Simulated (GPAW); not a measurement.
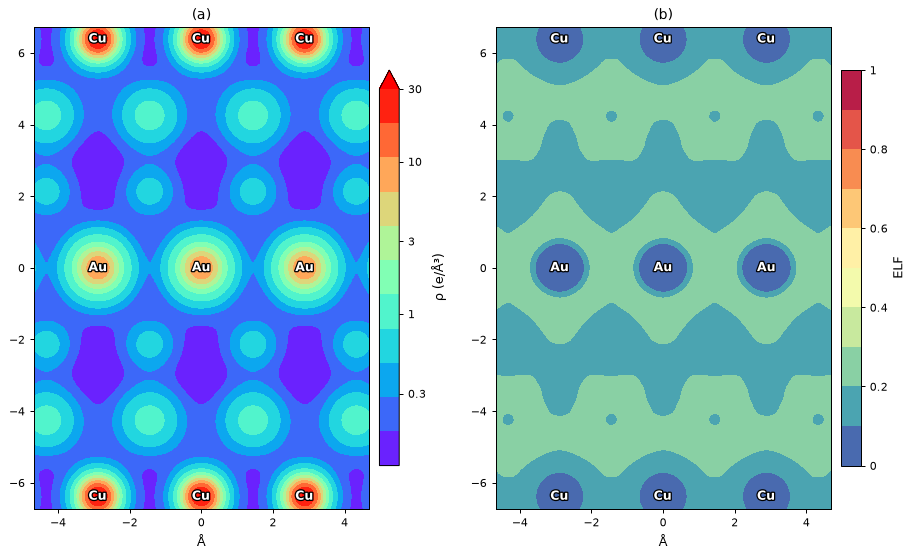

The picture shows: CuAu. (a) valence electron density; (b) electron localisation function on the (100) plane of the conventional cell.

Space group R-3m; a structure from a database of computed crystals, not necessarily the ambient phase.

Method: Kohn-Sham DFT of a periodic cell, PBE, GPAW PAW data sets (gpaw-data 1.2.1) (GPAW).

Core electrons are frozen (PAW), and the valence fields are smoothed inside the atomic spheres.

> Read the bonding off the picture.

- Atoms in the plane: Au and Cu.
- Atoms just off the plane (Au, 0.8 Å away and Cu, 0.8 Å away) can leave unmarked features too.
- Au–Au (2.89 Å): ρ is about 0.29 e/Å³ halfway; the ELF is about 0.20 at the midpoint: no localised pair shows between them.
- Cu–Cu (2.89 Å): ρ is about 0.16 e/Å³ halfway; the ELF is about 0.20 at the midpoint: no localised pair shows between them.
- Between the atoms the lowest density in this plane is 0.1 e/Å³.

Time and hardware: a run of the PBE single point behind this (2 atoms in its input) took 2.8 min of wall time on one thread of Intel Xeon Platinum 8259CL (Skylake/Cascade Lake). The host was shared, so the time is rough.
